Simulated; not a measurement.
# Which axis? Three views of B₂O₃

B₂O₃, orthorhombic, space group Cmc2₁ (No. 36), with a = 7.799 Å, b = 4.599 Å and c = 4.122 Å. This is the relaxed structure, by PBEsol with D3(BJ) dispersion.

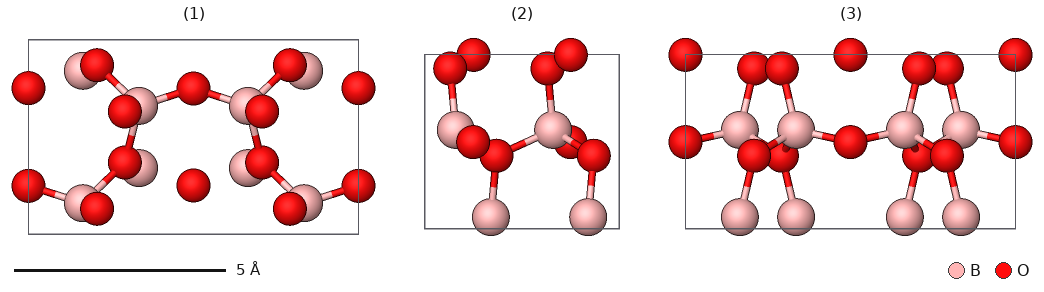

## Questions

1. Panel (1) looks down which axis?
2. Panel (2) looks down which axis?
3. Panel (3) looks down which axis?

## Answers

1. Down c: its outline is spanned by a and b (7.80 by 4.60 Å), which the scale bar confirms.
2. Down a: its outline is spanned by b and c (4.60 by 4.12 Å), which the scale bar confirms.
3. Down b: its outline is spanned by a and c (7.80 by 4.12 Å), which the scale bar confirms.

Atoms that lie behind one another merge in such a view: the 22 balls drawn show at 12 places down a, 22 places down b and 22 places down c.

The run (cell relaxation, PBEsol+D3(BJ), B2O3, 10 atoms, k-mesh 6×6×6, cutoff 420 eV) took 12 s on 8 threads of Arm Neoverse V2, shared host.
